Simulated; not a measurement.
# Lattice dynamics of BaS (Fm-3m)

Aim: the vibrations of BaS (Fm-3m), their spectra, and whether the structure is stable.

Calculated with an electronic-structure code; DFT LDA, scalar-relativistic, plane waves, PAW; PAW set soft_1.

**1. The structure**

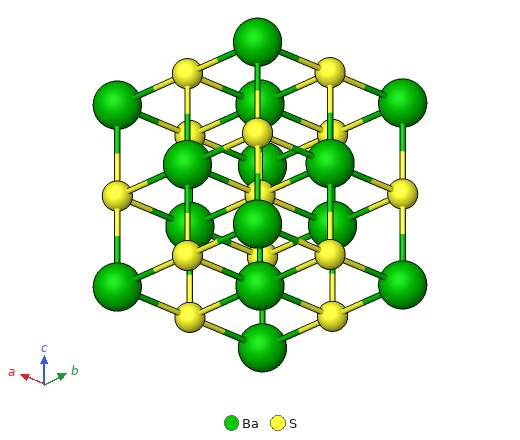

Start, viewed from a free direction; barium green, sulfur yellow. This picture shows the conventional cell, with its axes. Some periodic images of atoms are drawn too.

**2. Relaxation**

The cell and atoms are relaxed, since residual forces and stress would shift the frequencies.

input.yaml reads:

```yaml
crystal:
  lattice:
    - [0.0, 3.19375, 3.19375]
    - [3.19375, 0.0, 3.19375]
    - [3.19375, 3.19375, 0.0]
  atoms:
    - { symbol: Ba, position: [0.0, 0.0, 0.0] }
    - { symbol: S, position: [0.5, 0.5, 0.5] }
kpoints:
  mp_grid: { grid: [8, 8, 8] }
hamiltonian:
  xc: lda
  pseudopotentials: { kind: paw, paw: { folder: soft_1 }, xc_functional: pbe }
scf:
  occupations: { method: gaussian, width: 0.02 }
output:
  forces: true
  stress: true
  eigenvalues: true
  write_density: true
  write_potential: true
  elf: true
  volumetric_format: npy
relax:
  adjacent_minimum: "off"
  f_tol: 0.005
  max_steps: 80
  cell: { stress_tol: 0.05 }
```

Command:

```console
$ dft run input.yaml --threads 4 --pin off --max-ram 10240MiB --backend cpu --events-out ev --progress --plain --runs-dir out
```

Numbers of over 12 decimals in the logs are rounded to 6 here.

Output:

```text
Engine: dft, x86_64-unknown-linux-gnu
Pseudopotentials: kind: paw
Pseudopotential: Ba, paw, valence charge 10, recommended cutoff 420 eV (normal), soft_1/Ba.paw
Pseudopotential: S, paw, valence charge 6, recommended cutoff 420 eV (normal), soft_1/S.paw
Functional definition: SPW92
  exchange = slater_x
  correlation = pw_c
Crystal: 2 atoms, lattice volume = 65.153 Å³
Basis set: ecut = 420 eV, 1243 PW (Γ)
Bands: 12, of which v1, the nominal top of the filled ones, is band 8 counted from 1 (7 counted from 0)
Symmetry: 48 space group operations
Space group: Fm-3m (ITA 225), of the structure as read, at distance tolerance 4.0e-5 Å
k-points: 29 of 512
Non-local potential: Ba, projectors of the file, l = 0: 3, l = 1: 2, l = 2: 2, l = 3: 2
Non-local potential: S, projectors of the file, l = 0: 2, l = 1: 2, l = 2: 1
PAW form: soft (Blöchl's): semilocal exchange-correlation on the pseudo side does not see the compensation charge
PAW frozen core: Ba, regenerated for the run's functional, and the local potential with it (the file was generated under x = pbe(κ = 0.804, μ = 0.219515), c = pbe(β = 0.066725))
PAW frozen core: S, regenerated for the run's functional, and the local potential with it (the file was generated under x = pbe(κ = 0.804, μ = 0.219515), c = pbe(β = 0.066725))
PAW one-centre angular grid: Ba, 194 points (default); XC on 64 Gauss nodes
PAW one-centre angular grid: S, 110 points (default); XC on 64 Gauss nodes
Initial density: superposition of atomic densities (chi_scale 0.1, normalization cell, long waves kept (reshape's long-wave potential 0.00 eV rms))
Initial wavefunctions: pseudopotential atomic-orbital guess
Functional: x = slater, c = lda
SCF iter   1: F=—  HF=-6653.749314 eV  |F-HF|=—  |Δ(HF+E_count)|=         —  Δρ=2.20e-2  dr2=5.60e-1  ethr=3.10e-3  ⟨swp⟩=10.4  Hψ=3090  notcnv=0
preconditioner: auto → none  [insulator: Δε(μ)=1.691 eV  Ē_g=11.829 eV  σ=0.020 eV  W_gap=1.00  n_scr=14 (ndim 8)  ℏωp=17.2 eV  f_vac=0.000  D(μ)=0.00/eV (n_scr^D=0)  ε∞_Penn≈3.1]
SCF iter   2: F=—  HF=-6653.570946 eV  |F-HF|=—  |Δ(HF+E_count)|=   1.78e-1  Δρ=8.60e-3  dr2=9.90e-2  ethr=3.10e-3  ⟨swp⟩=3.1  Hψ=973  notcnv=0
SCF iter   3: F=—  HF=-6653.554593 eV  |F-HF|=—  |Δ(HF+E_count)|=   1.64e-2  Δρ=4.71e-3  dr2=1.78e-2  ethr=6.19e-4  ⟨swp⟩=2.2  Hψ=548  notcnv=0
SCF iter   4: F=—  HF=-6653.552086 eV  |F-HF|=—  |Δ(HF+E_count)|=   2.51e-3  Δρ=9.27e-4  dr2=6.46e-4  ethr=1.11e-4  ⟨swp⟩=2.9  Hψ=603  notcnv=0
SCF iter   5: F=—  HF=-6653.552151 eV  |F-HF|=—  |Δ(HF+E_count)|=   6.41e-5  Δρ=9.50e-5  dr2=3.32e-6  ethr=4.04e-6  ⟨swp⟩=2.1  Hψ=584  notcnv=0
SCF iter   6: F=—  HF=-6653.552151 eV  |F-HF|=—  |Δ(HF+E_count)|=   4.82e-7  Δρ=1.62e-5  dr2=2.70e-7  ethr=2.08e-8  ⟨swp⟩=2.2  Hψ=573  notcnv=0
SCF iter   7: F=-6653.552151 eV  HF=-6653.552151 eV  |F-HF|=2.03e-9  |Δ(HF+E_count)|=   1.18e-7  Δρ=1.68e-6  dr2=3.02e-9  ethr=6.25e-10  ⟨swp⟩=10.1  Hψ=2775  notcnv=0
SCF 1 converged in 7 iterations: F = -6653.552151 eV  dr2 = 3.02e-9
  greatest PAW one-centre occupation: 0.956 electrons in one spin orbital (limit 2), on the Ba atom at site 0 (counted from 0), in its partial waves of l = 0
relax step   1: F+E_penalty+E_count = -6653.55215086 eV  Δ(F+E_penalty+E_count) = +0.000e0 eV  max|allowed force component| = 4.503e-30 eV/Å  Δτ_max = 0.0000 Å  P = -2.470 GPa  Ω = 65.153 Å³  (7 SCF iters, dr2 threshold 1.00e-7 eV, accepted)
Crystal: 2 atoms, lattice volume = 60.513 Å³
Initial density: handed on by an earlier stage of this run
Initial wavefunctions: those handed on with the density
iter 1 solved again at ethr=1.09e-5 eV; its pass at ethr=3.10e-3 eV (dr2=1.75e-3 eV) is discarded
SCF iter   1: F=—  HF=-6653.577920 eV  |F-HF|=—  |Δ(HF+E_count)|=         —  Δρ=1.25e-3  dr2=1.69e-3  ethr=1.09e-5  ⟨swp⟩=2.0  Hψ=3565  notcnv=0
preconditioner: auto → none  [insulator: Δε(μ)=1.869 eV  Ē_g=11.944 eV  σ=0.020 eV  W_gap=1.00  n_scr=14 (ndim 8)  ℏωp=17.9 eV  f_vac=0.000  D(μ)=0.00/eV (n_scr^D=0)  ε∞_Penn≈3.2]
SCF iter   2: F=—  HF=-6653.577665 eV  |F-HF|=—  |Δ(HF+E_count)|=   2.55e-4  Δρ=6.75e-4  dr2=3.33e-4  ethr=1.05e-5  ⟨swp⟩=3.0  Hψ=652  notcnv=0
SCF iter   3: F=—  HF=-6653.577714 eV  |F-HF|=—  |Δ(HF+E_count)|=   4.91e-5  Δρ=2.89e-4  dr2=9.48e-5  ethr=2.08e-6  ⟨swp⟩=2.0  Hψ=437  notcnv=0
SCF iter   4: F=—  HF=-6653.577689 eV  |F-HF|=—  |Δ(HF+E_count)|=   2.48e-5  Δρ=6.02e-5  dr2=2.58e-6  ethr=5.93e-7  ⟨swp⟩=2.0  Hψ=451  notcnv=0
SCF iter   5: F=-6653.577690 eV  HF=-6653.577690 eV  |F-HF|=2.52e-9  |Δ(HF+E_count)|=   4.67e-7  Δρ=1.03e-5  dr2=5.56e-8  ethr=1.25e-9  ⟨swp⟩=8.8  Hψ=2875  notcnv=0
SCF 2 converged in 5 iterations: F = -6653.577690 eV  dr2 = 5.56e-8
relax step   2: F+E_penalty+E_count = -6653.57768983 eV  Δ(F+E_penalty+E_count) = -2.554e-2 eV  max|allowed force component| = 2.071e-30 eV/Å  Δτ_max = 0.0000 Å  P = +1.000 GPa  Ω = 60.513 Å³  energy of the carried Pulay correction = +7.919e-4 eV  (5 SCF iters, dr2 threshold 2.00e-7 eV, accepted)
Crystal: 2 atoms, lattice volume = 61.780 Å³
iter 1 solved again at ethr=1.22e-6 eV; its pass at ethr=3.10e-3 eV (dr2=1.95e-4 eV) is discarded
SCF iter   1: F=—  HF=-6653.580980 eV  |F-HF|=—  |Δ(HF+E_count)|=         —  Δρ=3.51e-4  dr2=1.34e-4  ethr=1.22e-6  ⟨swp⟩=2.7  Hψ=3248  notcnv=0
preconditioner: auto → none  [insulator: Δε(μ)=1.921 eV  Ē_g=11.898 eV  σ=0.020 eV  W_gap=1.00  n_scr=14 (ndim 8)  ℏωp=17.7 eV  f_vac=0.000  D(μ)=0.00/eV (n_scr^D=0)  ε∞_Penn≈3.2]
SCF iter   2: F=—  HF=-6653.580962 eV  |F-HF|=—  |Δ(HF+E_count)|=   1.74e-5  Δρ=1.84e-4  dr2=2.60e-5  ethr=8.35e-7  ⟨swp⟩=2.0  Hψ=574  notcnv=0
SCF iter   3: F=—  HF=-6653.580967 eV  |F-HF|=—  |Δ(HF+E_count)|=   4.12e-6  Δρ=6.74e-5  dr2=5.32e-6  ethr=1.62e-7  ⟨swp⟩=2.0  Hψ=435  notcnv=0
SCF iter   4: F=—  HF=-6653.580965 eV  |F-HF|=—  |Δ(HF+E_count)|=   1.31e-6  Δρ=1.74e-5  dr2=2.69e-7  ethr=3.33e-8  ⟨swp⟩=2.0  Hψ=455  notcnv=0
SCF iter   5: F=-6653.580965 eV  HF=-6653.580965 eV  |F-HF|=1.47e-9  |Δ(HF+E_count)|=   7.95e-9  Δρ=3.43e-6  dr2=7.86e-9  ethr=1.25e-9  ⟨swp⟩=10.6  Hψ=2737  notcnv=0
SCF 3 converged in 5 iterations: F = -6653.580965 eV  dr2 = 7.86e-9
relax step   3: F+E_penalty+E_count = -6653.58096530 eV  Δ(F+E_penalty+E_count) = -3.275e-3 eV  max|allowed force component| = 2.235e-30 eV/Å  Δτ_max = 0.0000 Å  P = -0.095 GPa  Ω = 61.780 Å³  energy of the carried Pulay correction = +5.698e-4 eV  (5 SCF iters, dr2 threshold 2.00e-7 eV, accepted)
[...]
relax step   4: F+E_penalty+E_count = -6653.58101905 eV  Δ(F+E_penalty+E_count) = -5.376e-5 eV  max|allowed force component| = 1.381e-30 eV/Å  Δτ_max = 0.0000 Å  P = -0.003 GPa  Ω = 61.668 Å³  energy of the carried Pulay correction = +5.892e-4 eV  (4 SCF iters, dr2 threshold 2.25e-8 eV, accepted)
Initial wavefunctions: pseudopotential atomic-orbital guess (no wavefunctions were taken with the density)
iter 1 solved again at ethr=1.16e-6 eV; its pass at ethr=3.10e-3 eV (dr2=1.86e-4 eV) is discarded
SCF iter   1: F=—  HF=-6653.580399 eV  |F-HF|=—  |Δ(HF+E_count)|=         —  Δρ=4.95e-5  dr2=1.49e-7  ethr=1.16e-6  ⟨swp⟩=3.6  Hψ=4103  notcnv=0
eigensolver tolerance schedule: the retry pair's looser diagonalisation over-reported the residual by 1243.38 of it (diagonalisation noise at 0.87 of the residual, at the tolerance the schedule requests for it); recorded, not acted on — ethr = c·dr2/N_el stays at c = 1.0e-1
SCF iter   2: F=—  HF=-6653.580399 eV  |F-HF|=—  |Δ(HF+E_count)|=   7.30e-9  Δρ=2.47e-5  dr2=3.67e-8  ethr=9.32e-10  ⟨swp⟩=2.4  Hψ=570  notcnv=0
SCF iter   3: F=—  HF=-6653.580399 eV  |F-HF|=—  |Δ(HF+E_count)|=   8.15e-8  Δρ=2.64e-6  dr2=8.06e-9  ethr=2.29e-10  ⟨swp⟩=2.0  Hψ=434  notcnv=0
SCF iter   4: F=—  HF=-6653.580399 eV  |F-HF|=—  |Δ(HF+E_count)|=   2.37e-9  Δρ=3.32e-7  dr2=3.11e-11  ethr=5.04e-11  ⟨swp⟩=2.0  Hψ=442  notcnv=0
SCF iter   5: F=-6653.580399 eV  HF=-6653.580399 eV  |F-HF|=1.82e-12  |Δ(HF+E_count)|=  1.91e-11  Δρ=1.18e-7  dr2=3.60e-12  ethr=1.00e-12  ⟨swp⟩=6.2  Hψ=1545  notcnv=0
SCF 5 converged in 5 iterations: F = -6653.580399 eV  dr2 = 3.60e-12
relax step   5: F+E_penalty+E_count = -6653.58039912 eV  Δ(F+E_penalty+E_count) = +6.199e-4 eV  max|allowed force component| = 2.794e-30 eV/Å  Δτ_max = 0.0000 Å  P = +0.001 GPa  Ω = 61.668 Å³  stress off target by 8.32e-4 GPa  SCF on the basis re-selected at this cell (its energy is not comparable with the rows above)  (5 SCF iters)
basis re-selected at this cell: Δ(F+E_penalty+E_count) = +6.199e-4 eV, ΔP = +0.004 GPa vs the last step (what re-selecting the basis moved, of the pressure what is left beyond the Pulay correction that the steps carried, after the strain that the cell walked since its last selection, with what the two solves' SCF thresholds leave and, on support functions, any second-order correction that the steps lacked; it is no measure of the basis error at this ecutwfc). The dense FFT grid was sized anew with the basis: this SCF ran on 30×30×30 points, the steps before it on 32×32×32, so part of this shift can come from that change (see relax.cell in the input reference). [rest of the remark cut]
SCF converged after 5 iterations
Free energy (F): -6653.580399 eV
Harris-Foulkes:  -6653.580399 eV  (|F-HF|=1.82e-12)
Internal energy: -6653.580399 eV  (E = F + TS)
E sigma→0 (E₀):  -6653.580399 eV
Fermi energy:    7.040781 eV
--- Per-component energies (eV) ---
  E_band       = -45.338202
  E_kinetic    = 267.039799
  E_local      = -416.700032  (includes V_loc(G=0)·N_el)
  E_nonlocal   = 131.871062
  E_hartree    = 120.155473
  E_xc         = -286.013735
  E_vxc        = -213.128539  (∫ρ·V_xc dr)
  E_paw        = -5604.410147  (= ΣΔE_a)
  E_vpaw       = -54.731408  (= ΣTr[D̂ρ^β])
  E_aug_tail   = -0.000004  (compensation charges beyond the density's cutoff)
  E_ewald      = -865.958534
  E_core_change = 0.435718  (= ΣΔE_core)
  E_smearing   = -0.000000  (= −TS)
  E_closure    = -0.000000  (closes the sum)
  Σ components = -6653.580399   (vs F -6653.580399, Δ=0.00e0)
--- Forces (eV/Å), atoms counted from 1 ---
  atom   1  Ba     0.00000000    -0.00000000     0.00000000
  atom   2  S      0.00000000    -0.00000000    -0.00000000
  max |Σ_I F_I| component: 5.98e-30 eV/Å
--- Stress (GPa, compression-positive) ---
        0.000832      -0.000000      -0.000000
       -0.000000       0.000832      -0.000000
       -0.000000      -0.000000       0.000832
  P = ⅓ Tr σ = 0.0008 GPa (0.008 kbar)
--- Band table (eV; the first three rows and the last of 29) ---
  k-point 0: bands = [... 4 lower, -4.2567, 6.0832, 6.0832, 6.0832, 9.7506, 9.9016, 9.9016, 9.9016]
  k-point 1: bands = [... 4 lower, -3.7925, 5.6475, 5.8625, 5.8625, 9.8745, 10.1384, 10.1384, 10.3815]
  k-point 2: bands = [... 4 lower, -3.2432, 4.8651, 5.4270, 5.4270, 10.0640, 10.8053, 10.8053, 11.6474]
  k-point 28: bands = [... 4 lower, -3.4276, 4.9102, 5.6828, 5.6828, 10.2578, 10.2578, 12.6337, 13.1119]
--- Relaxed structure (4 steps of the walk, 4 accepted, 1 SCFs on fresh bases) ---
  F+E_penalty+E_count = -6653.58039912 eV   max|allowed force component| = 2.794e-30 eV/Å   (the final SCF, on the basis selected at the relaxed cell)
  cell:  # Å, volume = 61.6683 Å³
    - [0, 3.135769, 3.135769]
    - [3.135769, 0, 3.135769]
    - [3.135769, 3.135769, 0]
  atoms:
    - { symbol: Ba, position: [0, 0, 0] }
    - { symbol: S, position: [0.5, 0.5, 0.5] }
```

Wall time 2 s (4 threads of AMD EPYC 9R14 (Zen 4), shared host); peak memory 0.42 GiB.

Step by step:

```csv
step,energy less that of the first step (eV),largest force component (eV/Å),pressure (GPa),volume (Å³)
1,0.0000,0.0000,-2.47,65.15
2,-0.0255,0.0000,1.00,60.51
3,-0.0288,0.0000,-0.09,61.78
4,-0.0289,0.0000,0.00,61.67
5*,-0.0282,0.0000,0.00,61.67
```

Relaxation steps marked * repeat the geometry before them on a plane-wave basis chosen anew for their cell, so energy and pressure can jump there.

The run keeps the 48 symmetry operations that it works with, so distortions that break them were not tested.

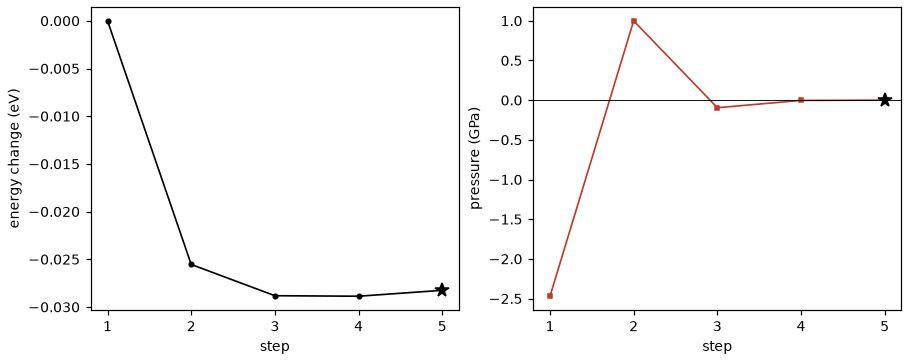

Energy and pressure along the relaxation. Stars mark steps on a basis chosen anew.

| conventional cell, symmetrised | before | after | change |
| --- | --- | --- | --- |
| a (Å) | 6.388 | 6.272 | -1.8 % |
| b (Å) | 6.388 | 6.272 | -1.8 % |
| c (Å) | 6.388 | 6.272 | -1.8 % |
| volume (Å³/atom) | 32.58 | 30.83 | -5.3 % |

The relaxed structure:

```
Ba S
1.0
     0.00000    3.13577    3.13577
     3.13577    0.00000    3.13577
     3.13577    3.13577    0.00000
Ba S
1 1
Direct
  0.00000 0.00000 0.00000
  0.50000 0.50000 0.50000
```

Numbers from this step:

* pressure: 8.32e-4 GPa
* gap on the k-mesh: 1.915 eV
* volume per atom: 30.83 Å³
* direct gap on mesh: 1.985 eV

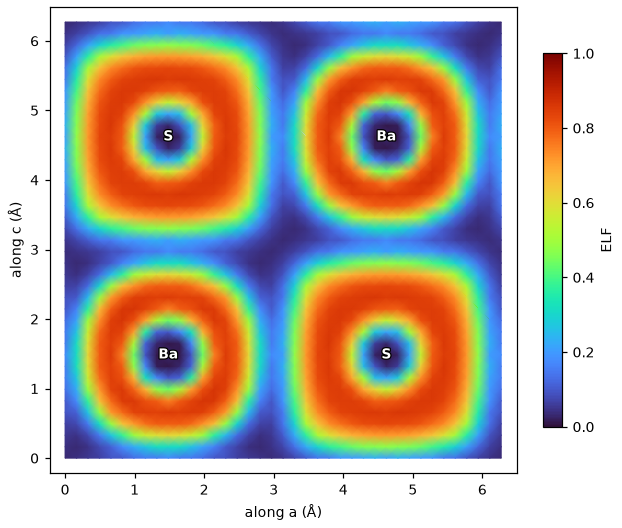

ELF in the ac plane of the conventional cell at fractional y = 0.000, with atoms of Ba and S within 0.2 Å of it. It is the smooth field of the valence electrons, not physical close to the nuclei. The map starts off the cell's origin, so that atoms lie inside it.

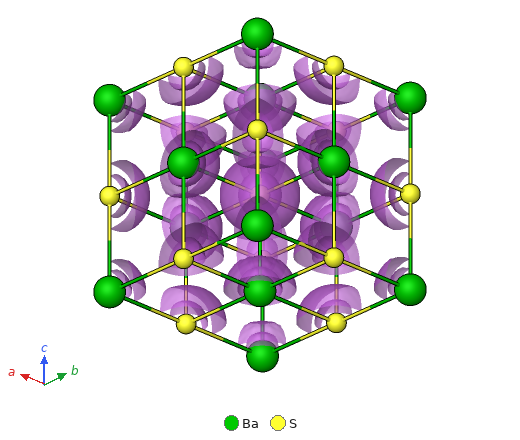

Surface of ELF = 0.79.

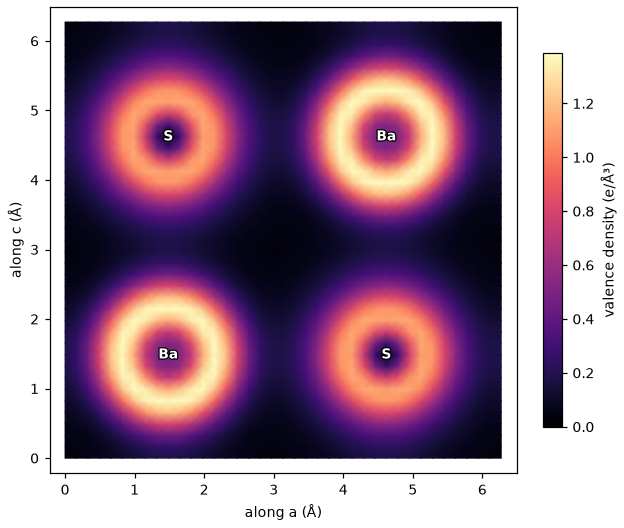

Valence density in the ac plane of the conventional cell at fractional y = 0.000, with atoms of Ba and S within 0.2 Å of it. It is the smooth field of the valence electrons, not physical close to the nuclei. The map starts off the cell's origin, so that atoms lie inside it.

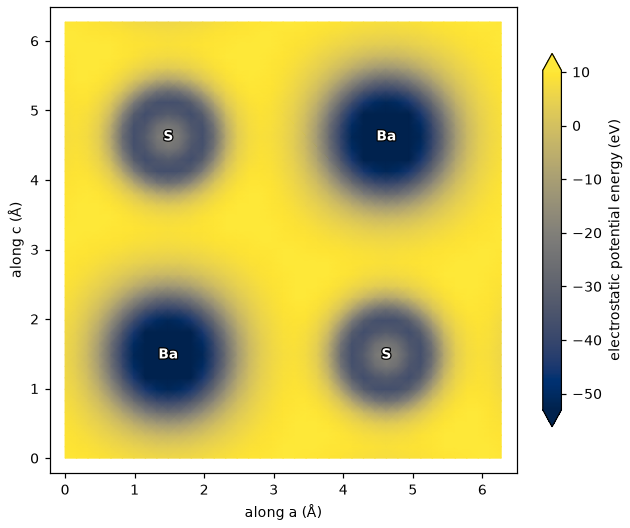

Electrostatic potential energy in the ac plane of the conventional cell at fractional y = 0.000, with atoms of Ba and S within 0.2 Å of it. With pseudopotentials it is smooth inside the atoms' cores, unlike the true potential. The map starts off the cell's origin, so that atoms lie inside it.

In this step the volume went from 32.58 to 30.83 Å³/atom.

**3. Tight relaxation**

Phonons need a cell at rest on their own settings, so the relaxation is repeated with tight tolerances on forces and stress on the k mesh and occupations of the first response run.

input.yaml, the sections that differ from step 2:

```yaml
crystal:
  lattice:
    - [0.0, 3.1357693427, 3.1357693427]
    - [3.1357693427, 0.0, 3.1357693427]
    - [3.1357693427, 3.1357693427, 0.0]
  atoms:
    - { symbol: Ba, position: [0.0, 0.0, 0.0] }
    - { symbol: S, position: [0.5, 0.5, 0.5] }
scf:
  occupations: { method: fixed }
output:
  forces: true
  stress: true
  eigenvalues: true
relax:
  adjacent_minimum: "off"
  f_tol: 0.001
  max_steps: 60
  cell: { stress_tol: 0.01 }
# kpoints, hamiltonian: as in step 2
```

Output:

```text
[...]
Crystal: 2 atoms, lattice volume = 61.668 Å³
Basis set: ecut = 420 eV, 1243 PW (Γ)
Bands: 12, of which v1, the nominal top of the filled ones, is band 8 counted from 1 (7 counted from 0)
Symmetry: 48 space group operations
[...]
k-points: 29 of 512
[...]
k-point 28: bands = [... 4 lower, -3.4276, 4.9102, 5.6828, 5.6828, 10.2578, 10.2578, 12.6337, 13.1119]
--- Relaxed structure (1 steps of the walk, 1 accepted, 1 SCFs on fresh bases) ---
[...]
cell:  # Å, volume = 61.6683 Å³
    - [0.0, 3.1357693427, 3.1357693427]
    - [3.1357693427, 0.0, 3.1357693427]
    - [3.1357693427, 3.1357693427, 0.0]
  atoms:
    - { symbol: Ba, position: [0.0, 0.0, 0.0] }
    - { symbol: S, position: [0.5, 0.5, 0.5] }
[key lines of the parts left out:]
SCF converged after 6 iterations
Free energy (F): -6653.580399 eV
Fermi energy:    6.083156 eV
P = ⅓ Tr σ = 0.0008 GPa (0.008 kbar)
```

The job ended after 0.88 s (4 threads; peak memory 0.41 GiB).

Little changed from the start: no atom moved by 0.005 Å and no cell edge by 0.1 %.

Numbers from this step:

```
pressure : 8.33e-4 GPa
```

The forces vanish by symmetry and the pressure is 0.001 GPa, within the tolerances set. The cell now holds 30.83 Å³/atom.

(Continued in part 2 of 3.)

[Logs are printed without paths, hosts, clocks, repeated set-up lines and the standing remarks that a program may print on its own settings, such as how far it seeks lower states.]

[Hosts, paths, dates, database ids (printed as entryN), source tags and the programs' standing remarks are cut or masked in the printed files.]
